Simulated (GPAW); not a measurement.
# Se K-edge XANES of CaSe (Fm-3m), part 2 of 2

Aim: the near-edge shape at the Se K edge of CaSe (Fm-3m), and what the core hole does to it.

GPAW 26.7.0; X-ray absorption from dipole matrix elements to empty bands, plane-wave PAW LDA.

So far. Step 2 (Ground state of the crystal): The mesh shows a gap of 2.40 eV, so the hole is first treated in a charged cell, without the excited electron. Step 3 (Spectrum without a core hole, Se atom 1): Main maxima below 30 eV (height): 7.4 eV (2.09), 16.2 eV (1.07) and 25.4 eV (1.52). A K edge sees empty p states on the absorber.

The database entry behind the starting cell differs from later determinations by our own check (0.1 to 0.3 % short, probably kX units), so it need not match the best structure at ambient conditions.

## (5) Spectrum with FCH, Se atom 1

The holes are 7.2 Å apart. In GPAW the data set carries the hole's charge, so charge=0 means a charged cell and charge=-1 a neutral one. The excited electron is left out and a uniform background balances the charge. After the field has converged, empty bands are computed with the density fixed and the dipole matrix elements are summed.

Input file xas.py:

```python
import numpy as np
from ase import Atoms
from ase.parallel import parprint, paropen
from gpaw import GPAW, PW, FermiDirac, Mixer, MixerDif, setup_paths
from gpaw.test import gen
setup_paths.insert(0, '.')
gen('Se', name='fch1s', xcname='LDA', corehole=(1, 0, 1), write_xml=True)
from gpaw.mpi import world
world.barrier()

atoms = Atoms('Se6Ca6',
    cell=[[-2.956, -2.956, -5.912],
     [-2.956, -2.956, 5.912],
     [-2.956, 5.912, 2.956]],
    scaled_positions=[[0.25, 0.75, 0],
     [0.91666667, 0.75, 0.33333333],
     [0.75, 0.25, 0],
     [0.58333333, 0.75, 0.66666667],
     [0.41666667, 0.25, 0.33333333],
     [0.08333333, 0.25, 0.66666667],
     [0, 0, 0],
     [0.66666667, 0, 0.33333333],
     [0.5, 0.5, 0],
     [0.33333333, 0, 0.66666667],
     [0.16666667, 0.5, 0.33333333],
     [0.83333333, 0.5, 0.66666667]],
    pbc=True)
atoms.calc = calc = GPAW(legacy_gpaw=True, mode=PW(430, force_complex_dtype=True), xc='LDA', setups={0: 'fch1s'},
    kpts={'size': (3, 3, 3), 'gamma': True}, occupations=FermiDirac(0.02),
    charge=0, mixer=Mixer(0.1, 5, 50), maxiter=150,
    convergence={'density': 0.0001, 'eigenstates': 1e-6}, txt='scf.txt')
energy = atoms.get_potential_energy() + calc.get_reference_energy()
ef = calc.get_fermi_level()
out = dict(energy=energy, fermi=ef, forces=atoms.get_forces().tolist())
parprint(f'all-electron energy {energy:.4f} eV, Fermi level {ef:.4f} eV')
ev = np.array([[calc.get_eigenvalues(k, s) for k in range(len(calc.get_ibz_k_points()))] for s in range(calc.get_number_of_spins())])
out['homo'], out['lumo'], out['counts'] = ev[ev < ef].max(), ev[ev > ef].min(), sorted(set((ev < ef).sum((0, 2)).tolist()))
out['filled'] = (ev[:, 0] < ef).sum(1).tolist()

from ase.units import Ha
from gpaw.xas import dipole_matrix_elements
nb = int(calc.get_number_of_electrons() / 2) + 187
top, nb = nb, nb + 8 + nb // 12
nscf = calc.fixed_density(kpts={'size': (3, 3, 3), 'gamma': True}, nbands=nb,
    convergence={'bands': top, 'eigenstates': 1e-5}, maxiter=60, txt='nscf.txt')
cell = atoms.cell.array
ops = [cell.T @ U.T @ np.linalg.inv(cell.T) for U in nscf.wfs.kd.symmetry.op_scc]
filled = [48]  # bands filled in the ground state, by spin
E = np.arange(-6, 34, 0.1)
fwhm = np.interp(E, [4, 25], [2.33, 3.5])
Y, X, zero, highest = 0, 0, 1e9, 1e9
for spin in range(nscf.get_number_of_spins()):
    wfs = nscf.wfs
    A = dipole_matrix_elements(wfs.setups[0])
    eps = np.zeros((wfs.kd.nibzkpts, nb))
    d = np.zeros((3, A.shape[1], wfs.kd.nibzkpts, nb), complex)
    for kpt in wfs.kpt_u:
        if kpt.s == spin and 0 in kpt.P_ani:
            eps[kpt.k] = kpt.eps_n * Ha
            d[:, :, kpt.k] = (kpt.weight * wfs.nspins / 2) ** 0.5 * np.inner(A, kpt.P_ani[0])
    world.sum(eps)
    world.sum(d)
    T = np.einsum('amkn,bmkn->abkn', d, d.conj()).real
    T = sum(np.einsum('ai,ijkn,bj->abkn', R, T, R) for R in ops) / len(ops)
    empty = np.ones_like(eps, bool) & (np.arange(nb) >= filled[spin])
    zero, highest = min(zero, eps[empty].min()), min(highest, eps[:, top - 1].min())
    lines = [(eps, T, empty)] if spin == 0 else lines + [(eps, T, empty)]
for eps, T, empty in lines:
    f = np.einsum('aakn->akn', T).reshape(3, -1)
    x = eps.ravel() - zero
    w = np.interp(x, E, fwhm) / 2.35482
    g = np.exp(-0.5 * ((E[:, None] - x) / w) ** 2) / (w * (2 * np.pi) ** 0.5)
    Y = Y + (f * empty.ravel()) @ g.T
    X = X + (f * ~empty.ravel()) @ g.T
out.update(E=E.round(2).tolist(), xas=Y.tolist(), xes=X.tolist(), zero=zero, valid=highest - zero, nk=len(eps), nb=nb)
for i in range(0, len(E), 10):
    parprint(f'{E[i]:7.2f}', *(f'{v:10.3e}' for v in Y[:, i]))
import json
with paropen('out.json', 'w') as f:
    json.dump(out, f)
```

Launch:

```
$ OMP_NUM_THREADS=1 mpirun -n 4 gpaw python xas.py
```

Numbers of over 12 decimals in the logs are rounded to 6 here.

The program printed:

```text
Input parameters:
  convergence: {density: 0.0001,
                eigenstates: 1e-06}
  kpts: {gamma: True,
         size: (3, 3, 3)}
  maxiter: 150
  mixer: {backend: pulay,
          beta: 0.1,
          method: separate,
          nmaxold: 5,
          weight: 50}
  mode: {ecut: 430.0,
         force_complex_dtype: True,
         name: pw}
  occupations: {fixmagmom: False,
                name: fermi-dirac,
                width: 0.02}
  setups: {0: fch1s}

Initialize ...

[... PAW data sets ...]

Reference energy: -494220.336418  # eV

Spin-paired calculation

[... convergence settings ...]
Symmetries present (total): 2
  [... symmetry matrices ...]

27 k-points: 3 x 3 x 3 Monkhorst-Pack grid
10 k-points in the irreducible part of the Brillouin zone
       k-points in crystal coordinates                weights
   0:     0.00000000    0.00000000    0.00000000          1/27
   1:     0.00000000    0.00000000    0.33333333          2/27
   2:     0.00000000    0.33333333    0.00000000          2/27
   3:     0.00000000    0.33333333    0.33333333          4/27
   4:     0.33333333   -0.33333333    0.00000000          4/27
   5:     0.33333333   -0.33333333    0.33333333          2/27
   6:     0.33333333    0.00000000    0.00000000          4/27
   7:     0.33333333    0.00000000    0.33333333          2/27
   8:     0.33333333    0.33333333    0.00000000          4/27
   9:     0.33333333    0.33333333    0.33333333          2/27

Wave functions: Plane wave expansion
  Cutoff energy: 430.000 eV
  Number of coefficients (min, max): 6261, 6327
  Pulay-stress correction: 0.000000 eV/Ang^3 (de/decut=0.000000)
  Using FFTW library
  Wavefunction extrapolation:
    Improved wavefunction reuse through dual PAW basis

Occupation numbers: Fermi-Dirac:
  width: 0.0200  # eV

Eigensolver
   Davidson(niter=2)

Densities:
  Coarse grid: 35*35*35 grid
  Fine grid: 70*70*70 grid
  Total Charge: 1.000000

Density mixing:
  Method: separate
  Backend: pulay
  Linear mixing parameter: 0.1
  old densities: 5
  Width of damping distribution: 1.1
  Damping of long wavelength oscillations: 50

[... Hamiltonian set-up ...]
Number of atoms: 12
Number of atomic orbitals: 54
Number of bands in calculation: 54
Number of valence electrons: 96
Bands to converge: occupied

... initialized

Initializing position-dependent things.

Density initialized from atomic densities
Creating initial wave functions:
  54 bands from LCAO basis set

                  Se
         Se     Ca

              Se  Ca

         Ca     Se     Ca

       Se     Ca

                Ca
              Se

Atomic positions and initial magnetic moments

Positions:
   0 Se    -2.956000   -2.956000    2.956000    ( 0.0000,  0.0000,  0.0000)
   1 Se    -5.912000   -2.956000   -0.000000    ( 0.0000,  0.0000,  0.0000)
   2 Se    -2.956000   -2.956000   -2.956000    ( 0.0000,  0.0000,  0.0000)
   3 Se    -5.912000    0.000000    2.956000    ( 0.0000,  0.0000,  0.0000)
   4 Se    -2.956000   -0.000000   -0.000000    ( 0.0000,  0.0000,  0.0000)
   5 Se    -2.956000    2.956000    2.956000    ( 0.0000,  0.0000,  0.0000)
   6 Ca     0.000000    0.000000    0.000000    ( 0.0000,  0.0000,  0.0000)
   7 Ca    -2.956000   -0.000000   -2.956000    ( 0.0000,  0.0000,  0.0000)
   8 Ca    -2.956000   -2.956000    0.000000    ( 0.0000,  0.0000,  0.0000)
   9 Ca    -2.956000    2.956000    0.000000    ( 0.0000,  0.0000,  0.0000)
  10 Ca    -2.956000   -0.000000    2.956000    ( 0.0000,  0.0000,  0.0000)
  11 Ca    -5.912000    0.000000    0.000000    ( 0.0000,  0.0000,  0.0000)

Unit cell:
           periodic     x           y           z      points  spacing
  1. axis:    yes   -2.956000   -2.956000   -5.912000    35     0.1713
  2. axis:    yes   -2.956000   -2.956000    5.912000    35     0.1950
  3. axis:    yes   -2.956000    5.912000    2.956000    35     0.1792

  Lengths:   7.240692   7.240692   7.240692
  Angles:   80.405932 120.000000 109.471221

Effective grid spacing dv^(1/3) = 0.1934

iter:   1   -80.969538
iter:   2   -80.952977   -0.76  -1.13
iter:   3   -80.138370   -1.15  -1.24
iter:   4   -80.040637   -1.45  -1.43
iter:   5   -80.062690   -2.41  -1.63
iter:   6   -80.027771c  -2.56  -2.04
iter:   7   -80.027465c  -3.08  -2.53
iter:   8   -80.019006c  -3.67  -2.57
iter:   9   -80.018772c  -4.54  -3.02
iter:  10   -80.018624c  -4.98  -3.15
iter:  11   -80.018617c  -5.67  -3.68
iter:  12   -80.018616c  -6.44c -3.70
iter:  13   -80.018607c  -6.13c -3.81
iter:  14   -80.018607c  -6.88c -4.23c

Converged after 14 iterations.

Dipole moment: (-0.011618, -0.011618, 0.951807) |e|*Ang

Energy contributions relative to reference atoms: (reference = -494220.336418)

Kinetic:        +51.884392
Potential:      -57.566768
External:        +0.000000
XC:             -70.573694
Entropy (-ST):   -0.000000
Local:           -3.762537
SIC:             +0.000000
--------------------------
Free energy:    -80.018607
Extrapolated:   -80.018607

Showing only first 2 kpts
 Kpt  Band  Eigenvalues  Occupancy
  0    46      4.25318    2.00000
  0    47      4.27507    2.00000
  0    48      7.13879    0.00000
  0    49      7.82469    0.00000

  1    46      3.88226    2.00000
  1    47      3.91648    2.00000
  1    48      6.51564    0.00000
[...]
Fermi level: 5.41204

Gap: 2.240 eV
Transition (v -> c):
  (s=0, k=0, n=47, [0.00, 0.00, 0.00]) -> (s=0, k=9, n=48, [0.33, 0.33, 0.33])
Direct/indirect transitions are different
Direct gap: 2.599 eV
Transition at: (s=0, k=1, n=47, [0.00, 0.00, 0.33])

Forces in eV/Ang:
  0 Se    0.00001    0.00001   -0.00001
  1 Se   -0.00601    0.00603   -0.00001
  2 Se   -0.00001   -0.00001    0.00001
  3 Se    0.00603   -0.00601   -0.00001
  4 Se    0.08459   -0.08462    0.00001
  5 Se   -0.08462    0.08459    0.00001
  6 Ca   -0.05336   -0.05336    0.70146
  7 Ca   -0.70532   -0.05895    0.05844
  8 Ca    0.05336    0.05336   -0.70146
  9 Ca   -0.05895   -0.70532    0.05844
 10 Ca    0.05895    0.70532   -0.05844
 11 Ca    0.70532    0.05895   -0.05844
Scalar-relativistic atomic LDA calculation for Se (Selenium, Z=34)
Core hole in 1s state (1s occupation: 1.0)
600 radial gridpoints.
|------------------------------------------------|
|------------------------------------------------|
[... the atom generator's iteration count ...]

Energy contributions:
-------------------------
Kinetic:    +1992.176532
XC:           -74.936171
Potential:  -3877.301897
-------------------------
Total:      -1960.061536

state      eigenvalue         ekin         rmax
-----------------------------------------------
1s^1.0 :  -473.814066   594.491378        0.029
2s^2.0 :   -62.777713   119.273514        0.162
2p^6.0 :   -56.419235   117.661311        0.128
3s^2.0 :    -8.945456    28.579454        0.490
3p^6.0 :    -6.765340    26.386029        0.482
3d^10.0:    -2.900021    21.587394        0.429
4s^2.0 :    -1.105925     4.504829        1.414
4p^4.0 :    -0.649487     3.202895        1.619
-----------------------------------------------
(units: Bohr and Hartree)

Generating PAW setup
Kinetic energy of the core from tauc = 1992.701229521997
Cutoffs:
rc(s)=1.600
rc(p)=1.900
rc(d)=1.600
rc(vbar)=1.440
rc(comp)=1.600
rc(nct)=1.900

Kinetic energy of the core states: 1970.355293
Charge: 1.0
Core electrons: 27.0
Valence electrons: 6.0
Pseudo-core charge: 0.688517
Shape function alpha=3.906
Pseudo-electron charge 7.123653
state    eigenvalue         norm
--------------------------------
4s(2) :    -1.105925     1.147115
*s    :    -0.105925
4p(4) :    -0.649487     1.035227
*p    :     0.350513
*d    :     0.000000
--------------------------------

Diagonalizing with gridspacing h=0.050

state   all-electron     PAW
-------------------------------
4s:      -1.105925    -1.106630
4p:      -0.649487    -0.650084
*d:                   -0.134651
*f:                   -0.017877
-------------------------------
all-electron energy -494300.3550 eV, Fermi level 5.4120 eV
[...]
31.00  7.095e-08  7.095e-08  7.053e-08
  32.00  6.897e-08  6.897e-08  7.170e-08
  33.00  6.534e-08  6.534e-08  6.858e-08
```

The job ended after 2.7 min (4 MPI ranks of Arm Neoverse V2, shared host; peak memory 0.37 GiB).

The Se K spectrum, Se atom 1, full core hole (charged cell) (energy from the lowest empty level; intensity scaled to a mean of 1 over the first 20 eV):

| E (eV) | intensity |
| --- | --- |
| -2.0 | 0.00 |
| -0.5 | 0.08 |
| 1.0 | 0.49 |
| 2.5 | 1.22 |
| 4.0 | 1.51 |
| 5.5 | 1.76 |
| 7.0 | 1.65 |
| 8.5 | 0.84 |
| 10.0 | 0.53 |
| 11.5 | 0.53 |
| 13.0 | 0.65 |
| 14.5 | 0.96 |
| 16.0 | 1.06 |
| 17.5 | 0.95 |
| 19.0 | 0.95 |
| 20.5 | 1.04 |
| 22.0 | 1.22 |
| 23.5 | 1.41 |
| 25.0 | 1.27 |
| 26.5 | 0.94 |
| 28.0 | 0.76 |
| 29.5 | 0.75 |

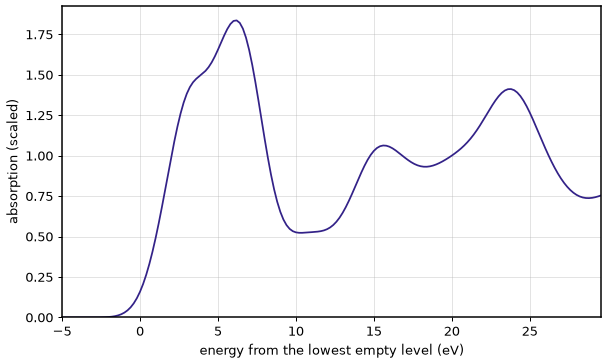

The Se K edge, Se atom 1, full core hole (charged cell): main maxima at 6.2, 15.6 and 23.8 eV.

Main maxima below 29 eV (height): 6.2 eV (1.84), 15.6 eV (1.06) and 23.8 eV (1.41). 

## (6) Excitation energy, Se atom 1

With the excited electron kept in the cell the system stays neutral, and the energy difference is an excitation energy by itself. In a small cell that electron takes up a good share of the lowest empty band, or all of one, which shifts the value from the true onset.

Changed against the first core-hole run: core hole to XCH, with the smearing that suits a partly filled band.

Input file scf.py:

```python
import numpy as np
from ase import Atoms
from ase.parallel import parprint, paropen
from gpaw import GPAW, PW, FermiDirac, Mixer, MixerDif, setup_paths
from gpaw.test import gen
setup_paths.insert(0, '.')
gen('Se', name='fch1s', xcname='LDA', corehole=(1, 0, 1), write_xml=True)
from gpaw.mpi import world
world.barrier()

atoms = Atoms('Se6Ca6',
    cell=[[-2.956, -2.956, -5.912],
     [-2.956, -2.956, 5.912],
     [-2.956, 5.912, 2.956]],
    scaled_positions=[[0.25, 0.75, 0],
     [0.91666667, 0.75, 0.33333333],
     [0.75, 0.25, 0],
     [0.58333333, 0.75, 0.66666667],
     [0.41666667, 0.25, 0.33333333],
     [0.08333333, 0.25, 0.66666667],
     [0, 0, 0],
     [0.66666667, 0, 0.33333333],
     [0.5, 0.5, 0],
     [0.33333333, 0, 0.66666667],
     [0.16666667, 0.5, 0.33333333],
     [0.83333333, 0.5, 0.66666667]],
    pbc=True)
atoms.calc = calc = GPAW(legacy_gpaw=True, mode=PW(430, force_complex_dtype=True), xc='LDA', setups={0: 'fch1s'},
    kpts={'size': (3, 3, 3), 'gamma': True}, occupations=FermiDirac(0.04),
    charge=-1, mixer=Mixer(0.1, 5, 50), maxiter=150,
    convergence={'density': 0.0001, 'eigenstates': 1e-6}, txt='scf.txt')
energy = atoms.get_potential_energy() + calc.get_reference_energy()
ef = calc.get_fermi_level()
out = dict(energy=energy, fermi=ef, forces=atoms.get_forces().tolist())
parprint(f'all-electron energy {energy:.4f} eV, Fermi level {ef:.4f} eV')
ev = np.array([[calc.get_eigenvalues(k, s) for k in range(len(calc.get_ibz_k_points()))] for s in range(calc.get_number_of_spins())])
out['homo'], out['lumo'], out['counts'] = ev[ev < ef].max(), ev[ev > ef].min(), sorted(set((ev < ef).sum((0, 2)).tolist()))
out['filled'] = (ev[:, 0] < ef).sum(1).tolist()
import json
with paropen('out.json', 'w') as f:
    json.dump(out, f)
```

Launch:

```
$ OMP_NUM_THREADS=1 mpirun -n 4 gpaw python scf.py
```

The program printed:

```text
Input parameters:
  charge: -1
  convergence: {density: 0.0001,
                eigenstates: 1e-06}
  kpts: {gamma: True,
         size: (3, 3, 3)}
  maxiter: 150
  mixer: {backend: pulay,
          beta: 0.1,
          method: separate,
          nmaxold: 5,
          weight: 50}
  mode: {ecut: 430.0,
         force_complex_dtype: True,
         name: pw}
  occupations: {fixmagmom: False,
[...]
4s(2) :    -1.105925     1.147115
*s    :    -0.105925
4p(4) :    -0.649487     1.035227
*p    :     0.350513
*d    :     0.000000
--------------------------------

Diagonalizing with gridspacing h=0.050

state   all-electron     PAW
-------------------------------
4s:      -1.105925    -1.106630
4p:      -0.649487    -0.650084
*d:                   -0.134651
*f:                   -0.017877
-------------------------------
all-electron energy -494293.7939 eV, Fermi level 6.7704 eV
[key lines of the parts left out:]
Converged after 21 iterations.
Dipole moment: (0.001807, 0.001807, 0.877070) |e|*Ang
Free energy:    -73.463834
Fermi level: 6.77041
```

It took 31 s on 4 MPI ranks; peak memory 0.24 GiB; 2.1 min of CPU time.

## (7) What the core hole does

Both curves are counted from their own zero, so only the shift of weight within the empty states shows.

| E (eV) | no hole | FCH |
| --- | --- | --- |
| -2.0 | 0.00 | 0.00 |
| -1.0 | 0.01 | 0.03 |
| 0.0 | 0.08 | 0.16 |
| 1.0 | 0.28 | 0.49 |
| 2.0 | 0.61 | 0.99 |
| 3.0 | 1.00 | 1.38 |
| 4.0 | 1.22 | 1.51 |
| 5.0 | 1.31 | 1.66 |
| 6.0 | 1.62 | 1.83 |
| 7.0 | 2.03 | 1.65 |
| 8.0 | 1.97 | 1.10 |
| 9.0 | 1.34 | 0.65 |
| 10.0 | 0.83 | 0.53 |
| 11.0 | 0.68 | 0.53 |
| 12.0 | 0.63 | 0.55 |
| 13.0 | 0.57 | 0.65 |
| 14.0 | 0.65 | 0.85 |
| 15.0 | 0.89 | 1.03 |
| 16.0 | 1.07 | 1.06 |
| 17.0 | 1.00 | 0.99 |
| 18.0 | 0.85 | 0.94 |
| 19.0 | 0.85 | 0.95 |
| 20.0 | 0.96 | 1.00 |
| 21.0 | 1.00 | 1.08 |
| 22.0 | 1.00 | 1.22 |
| 23.0 | 1.09 | 1.37 |
| 24.0 | 1.32 | 1.41 |
| 25.0 | 1.50 | 1.27 |
| 26.0 | 1.45 | 1.05 |
| 27.0 | 1.16 | 0.86 |
| 28.0 | 0.85 | 0.76 |
| 29.0 | 0.75 | 0.74 |

With each curve scaled to its own mean, the area from −2 to 6 eV with the hole is 7.1 against 5.3, and the centre of weight from −1 to 20 eV moves by -0.3 eV, while the pattern of peaks shifts by -1.2 eV: the hole pulls the absorber's empty states down.

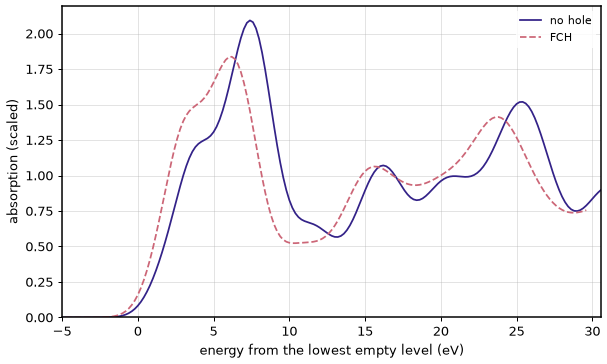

The Se K edge with and without the core hole, each from its own zero; the highest intensity below 24 eV lies at 6.2 eV with the hole.

## (8) Results

```json
{"absorber and edge": "Se K, atom 1 of the ground-state input (counted from 1)", "surroundings": "6 Ca at 2.96 Å (octahedral, site symmetry m-3m)", "highest intensity below 24 eV": "6.2 eV above the zero, height 1.84"}
```

What this shows: The Se K edge of atom 1, with 6 Ca at 2.96 Å (octahedral, site symmetry m-3m), has its highest intensity of the first 24 eV at 6.2 eV above the zero, 1.8 times the mean level of the first 20 eV (Gaussian full width 2.33 eV up to 4 eV, rising linearly to 3.5 eV at 25 eV). With each curve scaled to its own mean, the area from −2 to 6 eV with the hole is 7.1 against 5.3, and the centre of weight from −1 to 20 eV moves by -0.3 eV, while the pattern of peaks shifts by -1.2 eV: the hole pulls the absorber's empty states down. The script folds with a Gaussian, whereas the core hole's own line is a Lorentzian, so the onset is too steep and the first peak too high. The mesh is coarse (0.35 Å⁻¹ between points), so small maxima may be mesh ripples. Lifetime broadening is put in by hand, and intensities beyond about 20 eV depend on it and on the partial waves. The structure is a published determination, not relaxed.

[Banner, clock and machine lines of the logs are left out without a mark of their own.]

[Logs are printed without paths, hosts, clocks, repeated set-up lines and the standing remarks that a program may print on its own settings, such as how far it seeks lower states.]

[Hosts, paths, dates, database ids (printed as entryN), source tags and the programs' standing remarks are cut or masked in the printed files.]

[Lists of maxima count a maximum above −3 eV only where it reaches 4 % of the highest in the window and stands out from its surroundings by 2 % of it (1.5 % where it reaches 55 %); shoulders and weaker maxima are passed over, and of the rest the first, up to two pre-edge ones and the few strongest are named.]
